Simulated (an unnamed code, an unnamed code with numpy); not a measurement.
## MoS2: Seebeck coefficient, 300 K against p-type doping, fitted and tested on a withheld row

System: MoS2, 1 Mo and 2 S in the cell, space group R3m. Cell as run: a = 6.539, b = 6.539, c = 6.539 Å, angles 27.8, 27.8, 27.8°, 3 atoms. From the study “Carriers in MoS2”.

Method: DFT PBEsol, scalar-relativistic, plane waves, PAW; PAW set soft_1 (unnamed code). Settings shared by all rows: cutoff 420 eV. Semilocal functionals usually give gaps that are too small, and light masses that are too light along with them. Spin–orbit coupling is left out, which can shift and split bands of the heavier elements. If the crystal is layered, the relaxed spacing and all that follows from it lack the dispersion forces that bind the layers.

Boltzmann transport in rigid bands with a constant relaxation time, without phonon drag. Mean of the diagonal.

The table, with one value held back:

| p-type doping (cm⁻³) | Seebeck coefficient, 300 K (μV/K) |
| --- | --- |
| 1.000e17 | 669.2 |
| 1.000e18 | 471.1 |
| 3.000e18 | ? |
| 1.000e19 | 276.3 |
| 3.000e19 | 189.2 |
| 1.000e20 | 107.8 |
| 3.000e20 | 56.8 |
| 1.000e21 | 26.3 |

Q: What Seebeck coefficient, 300 K should the row at p-type doping = 3.000e18 cm⁻³ hold? Fit a suitable law to the other rows.

**Law.** For a non-degenerate semiconductor the Seebeck coefficient moves by (k/e) ln 10 = 198 μV/K for each decade of carriers, a straight line in log10 n. Only rows with |S| over 200 μV/K (a picked bound, near the onset of degeneracy) and past any maximum of |S| are used. In symbols, S = c0 + c1 log10 n, with Seebeck coefficient, 300 K in μV/K.

**Fit.** Least squares on 3 rows: the means are 18 for log10 n and 472.2 for the value; the sums about the means are Sxx = 2 and Sxy = -392.9. So c1 = Sxy/Sxx = -196.45 and c0 = 472.2 − c1 × 18 = 4008.3.

| p-type doping (cm⁻³) | log10 n | computed | fit | computed − fit |
| --- | --- | --- | --- | --- |
| 1.000e17 | 17 | 669.2 | 668.65 | 0.55 |
| 1.000e18 | 18 | 471.1 | 472.20 | -1.10 |
| 1.000e19 | 19 | 276.3 | 275.75 | 0.55 |

The slope is -196 μV/K a decade, 99 % of the non-degenerate 198.

**Prediction.** At p-type doping = 3.000e18 cm⁻³, log10 n = 18.477, so the law predicts 378.49 μV/K. The computed value is 377.3 μV/K, 1.19 below the prediction (0.3 % of it). The row lies between fitted rows, so this is an interpolation.

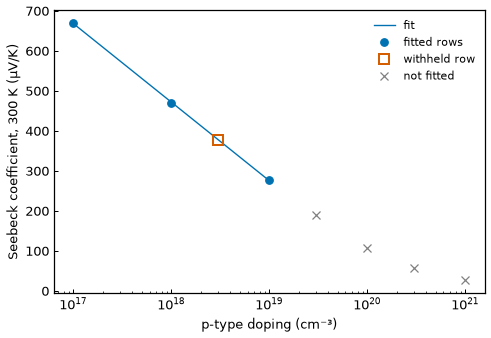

The rows, the fitted law and the withheld row.

Wall times in the study that this comes from, which may hold more runs than are used here (unnamed code, PBEsol, MoS2, 3 atoms, cutoff 420 eV), all on 8 threads of Arm Neoverse V2, shared host:

| run | k-mesh | dense mesh | runs | wall time |
| --- | --- | --- | --- | --- |
| SCF | 6×6×6 | – | 1 | 0.53 s |
| cell relaxation | 9×9×9 | – | 2 | 2.7 to 8.5 s each |
| SCF, dense-mesh levels and bands, from a saved state | 9×9×9 | 12×12×12 | 1 | 3.3 s |
| SCF and states at listed k-points, from a saved state | 9×9×9 | – | 3 | 1.4 to 2.7 s each |

Each time is that of one step. Some steps read the files of earlier runs, which need not all be listed here.

[Hosts, paths, dates, database ids (printed as entryN), source tags and the programs' standing remarks are cut or masked in the printed files.]
